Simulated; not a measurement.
# Run report: LiBi, single-point calculation

LiBi (F-43m, 2 atoms in the cell), computed with DFT, PBE, plane waves, PAW, no spin polarisation.

The structure derives from a Materials Project entry. Figures and captions count atoms from 1; the log counts them from 0 in places.

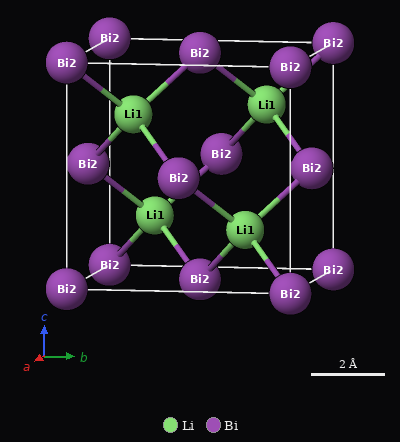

The structure as given in the input (ball-and-stick view of the cell 4 times as large as that of the calculation, set on its symmetry axes, seen slightly off an axis; atoms are numbered from 1 in the order of the input).

## Input file
```yaml
crystal:
  lattice:
    - [0.0, 3.1506340542, 3.1506340542]
    - [3.1506340542, 0.0, 3.1506340542]
    - [3.1506340542, 3.1506340542, 0.0]
  atoms:
    - { symbol: Li, position: [0.75, 0.75, 0.75] }
    - { symbol: Bi, position: [0.0, 0.0, 0.0] }
basis:
  ecutwfc: "22.0 Ry"
kpoints:
  mp_grid: { grid: [10, 10, 10] }
hamiltonian:
  xc: pbe
scf:
  occupations: { method: gaussian, width: 0.1 }
output:
  forces: true
  eigenvalues: true
  stress: true
```

Command:
```bash
dft run input.yaml --threads 2 --pin off --max-ram 5120MiB --backend cpu --events-out ev --progress --plain --runs-dir out
```

## Output
```
Warning: basis.ecutwfc = 299.325248705868 eV is below the records' recommended 420 eV, and the density's cutoff is lower with it unless basis.ecutrho_ratio is high enough to keep the records' density cutoff: compare with a run at a higher cutoff
Engine: dft, aarch64-unknown-linux-gnu
Pseudopotentials: kind: paw
Pseudopotential: Li, paw, valence charge 3, recommended cutoff 420 eV (normal), Li.paw
Pseudopotential: Bi, paw, valence charge 15, recommended cutoff 420 eV (normal), Bi.paw
Functional definition: PBE
  parameter kappa = 0.804
  parameter beta = 0.06672455060314922
  exchange = pbe_x(kappa = kappa, mu = beta*pi^2/3)
  correlation = pbe_c(beta = beta)
Crystal: 2 atoms, lattice volume = 62.550 Å³
Basis set: ecut = 299.325248705868 eV, 725 PW (Γ), exchange–correlation on 54×54×54 points (8 copies of the dense FFT grid, shifted against one another)
Bands: 13, of which v1, the nominal top of the filled ones, is band 9 counted from 1 (8 counted from 0)
Symmetry: 24 space group operations
Space group: F-43m (ITA 216), of the structure as read, at distance tolerance 4.0e-5 Å
k-points: 47 of 1000 (time reversal used)
Non-local potential: Li, projectors of the file, l = 0: 3, l = 1: 2, l = 2: 1
Non-local potential: Bi, projectors of the file, l = 0: 2, l = 1: 2, l = 2: 2, l = 3: 2
PAW form: soft (Blöchl's): semilocal exchange-correlation on the pseudo side does not see the compensation charge
PAW one-centre angular grid: Li, 110 points (default); XC on 64 Gauss nodes
PAW one-centre angular grid: Bi, 590 points (default); XC on 64 Gauss nodes
Initial density: superposition of atomic densities (neutral atoms: chi_scale 0, normalization atom), corrected by the library's trained network
Initial wavefunctions: pseudopotential atomic-orbital guess
Functional: x = pbe(κ = 0.804, μ = 0.2195149727645171), c = pbe(β = 0.06672455060314922)
SCF iter   1: F=—  HF=-12600.475475 eV  |F-HF|=—  |Δ(HF+E_count)|=         —  Δρ=2.39e-3  dr2=2.91e-3  ethr=1.77e-3  ⟨swp⟩=5.0  Hψ=3369  notcnv=0
preconditioner: auto → Kerker (q_TF=auto, 2.217 Å⁻¹)  [metal: Δε(μ)=0.044 eV  Ē_g=8.763 eV  σ=0.100 eV  W_gap=0.24  n_scr=14 (ndim 8)  ℏωp=11.5 eV  f_vac=0.010  D(μ)=2.39/eV (n_scr^D=14)]
SCF iter   2: F=—  HF=-12600.475946 eV  |F-HF|=—  |Δ(HF+E_count)|=   4.71e-4  Δρ=1.52e-3  dr2=1.69e-3  ethr=1.62e-5  ⟨swp⟩=1.4  Hψ=1065  notcnv=0
SCF iter   3: F=—  HF=-12600.476731 eV  |F-HF|=—  |Δ(HF+E_count)|=   7.85e-4  Δρ=5.20e-4  dr2=2.05e-4  ethr=9.38e-6  ⟨swp⟩=2.2  Hψ=774  notcnv=0
SCF iter   4: F=—  HF=-12600.476761 eV  |F-HF|=—  |Δ(HF+E_count)|=   3.02e-5  Δρ=1.84e-4  dr2=4.95e-5  ethr=1.14e-6  ⟨swp⟩=2.0  Hψ=958  notcnv=0
SCF iter   5: F=—  HF=-12600.476812 eV  |F-HF|=—  |Δ(HF+E_count)|=   5.16e-5  Δρ=9.51e-5  dr2=4.95e-6  ethr=2.75e-7  ⟨swp⟩=2.0  Hψ=732  notcnv=0
SCF iter   6: F=—  HF=-12600.476811 eV  |F-HF|=—  |Δ(HF+E_count)|=   1.38e-6  Δρ=1.25e-5  dr2=1.46e-7  ethr=2.75e-8  ⟨swp⟩=2.0  Hψ=967  notcnv=0
SCF iter   7: F=-12600.476811 eV  HF=-12600.476811 eV  |F-HF|=3.81e-8  |Δ(HF+E_count)|=   7.11e-8  Δρ=8.76e-6  dr2=5.01e-8  ethr=5.56e-10  ⟨swp⟩=5.9  Hψ=2653  notcnv=0
SCF 1 converged in 7 iterations: F = -12600.476811 eV  dr2 = 5.01e-8
  greatest PAW one-centre occupation: 0.999 electrons in one spin orbital (limit 2), on the Li atom at site 0 (counted from 0), in its partial waves of l = 0
```

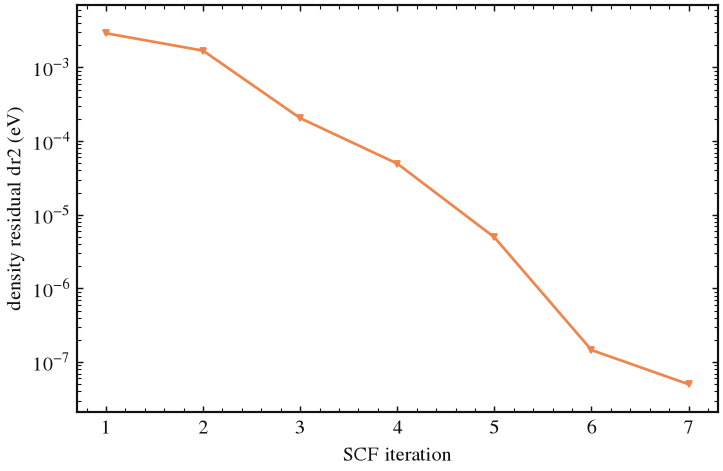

Convergence of the self-consistent field: density residual dr2 against the SCF iteration. The residual falls at every step.

```
SCF converged after 7 iterations
Free energy (F): -12600.476811 eV
Harris-Foulkes:  -12600.476811 eV  (|F-HF|=3.81e-8)
Internal energy: -12600.464826 eV  (E = F + TS)
E sigma→0 (E₀):  -12600.470818 eV
Entropy (-TS):   -0.011985 eV (-5.993 meV/atom)
Fermi energy:    4.509203 eV
--- Per-component energies (eV) ---
  E_band       = -257.019174
  E_kinetic    = 324.558884
  E_local      = -1941.742116  (includes V_loc(G=0)·N_el)
  E_nonlocal   = 524.279310
  E_hartree    = 645.297812
  E_xc         = -160.403040
  E_vxc        = -155.976242  (∫ρ·V_xc dr)
  E_paw        = -10684.142755  (= ΣΔE_a)
  E_vpaw       = -298.725080  (= ΣTr[D̂ρ^β])
  E_aug_tail   = -0.000525  (compensation charges beyond the density's cutoff)
  E_ewald      = -1308.312394
  E_smearing   = -0.011985  (= −TS)
  E_closure    = -0.000000  (closes the sum)
  Σ components = -12600.476811   (vs F -12600.476811, Δ=0.00e0)
--- Forces (eV/Å), atoms counted from 1 ---
  atom   1  Li     0.00000000    -0.00000000    -0.00000000
  atom   2  Bi     0.00000000    -0.00000000    -0.00000000
  max |Σ_I F_I| component: 1.94e-16 eV/Å
--- Stress (GPa, compression-positive) ---
       -0.076157       0.000000       0.000000
       -0.000000      -0.076157      -0.000000
       -0.000000      -0.000000      -0.076157
  P = ⅓ Tr σ = -0.0762 GPa (-0.762 kbar)
--- Band table (eV; the first three rows and the last of 47) ---
  k-point 0: bands = ["-41.2977", "-17.7197", "-17.7197", "-17.7197", "-17.6914", "-17.6914", "-6.0159", "6.0031", "6.0031", "6.0031", "8.1459", "10.2825", "10.2825"]
  k-point 1: bands = ["-41.2978", "-17.7193", "-17.7193", "-17.7190", "-17.6919", "-17.6919", "-5.9674", "5.2210", "5.9098", "5.9098", "8.6485", "10.4372", "10.4372"]
  k-point 2: bands = ["-41.2977", "-17.7185", "-17.7164", "-17.7164", "-17.6922", "-17.6922", "-5.8338", "3.9781", "5.6935", "5.6935", "9.0530", "10.7182", "10.7182"]
  k-point 46: bands = ["-41.2977", "-17.7167", "-17.7101", "-17.7071", "-17.6967", "-17.6907", "-5.2269", "2.8852", "3.3850", "3.6260", "9.5444", "11.0111", "11.6342"]
```

## Results in brief

| quantity | value |
| --- | --- |
| outcome | converged |
| space group (tolerance 0.01 Å) | F-43m (216) |
| electrons treated | 18 |
| free energy | −12600.4768 eV |
| Fermi energy | 4.509 eV |
| gap on the k-point mesh | none (metallic) |
| pressure | −0.08 GPa |
| largest force (length of the vector) | under 0.001 eV/Å |
| hardware | 2 threads of Arm Neoverse V1, 24 GiB of memory available, shared host |
| wall time | 1.5 s (CPU time 2.7 s) |
| peak memory | 0.3 GiB |

## Notes

Settings chosen away from the usual ones: basis.ecutwfc set to 22.0 Ry (from 420). These settings are looser than, or depart from, a standard set-up, so the numbers are not reference values for this system. Warnings of the run: the cutoff is below the recommended one. Spin–orbit coupling is left out, which matters for Bi.
